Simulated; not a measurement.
# Majority and minority states of ZrVF₆

ZrVF₆, cubic, space group Fm3̄m (No. 225), a = 8.121 Å. Calculated with the LDA+U functional (a plane-wave cutoff of 420 eV and 6 × 6 × 6 k-points); the density of states was taken on 8 × 8 × 8 k-points. An effective U acts on V d (3.25 eV). Moments: V 2.2 μB, on a single atom of the cell. Other orders can lie lower.

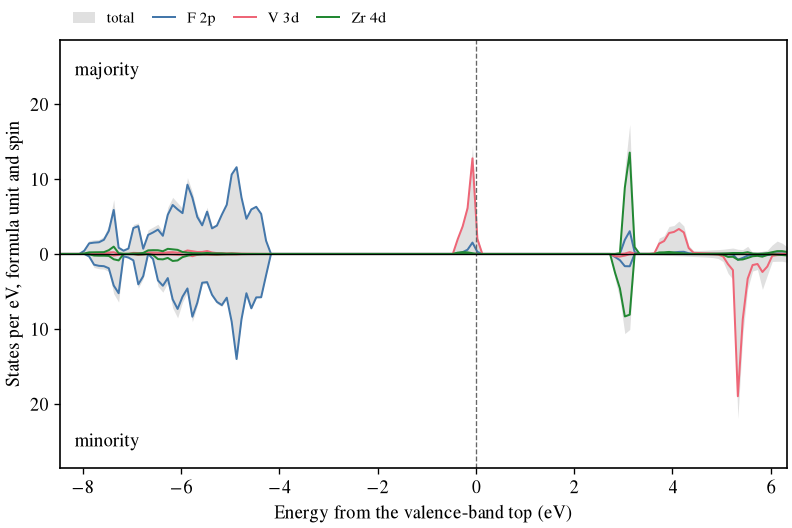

The net spin moment, the surplus of filled majority states, is 3.00 μB per formula unit. The gap is 2.8 eV wide, both spins counted.

Run time: 12 s on 4 threads of Intel Xeon Platinum 8559C (Emerald Rapids), shared host (SCF, states at listed k-points, bands and DOS, LDA+U, spin-polarised, ZrVF6, 8 atoms, k-mesh 6×6×6, cutoff 420 eV, dense mesh 8×8×8).
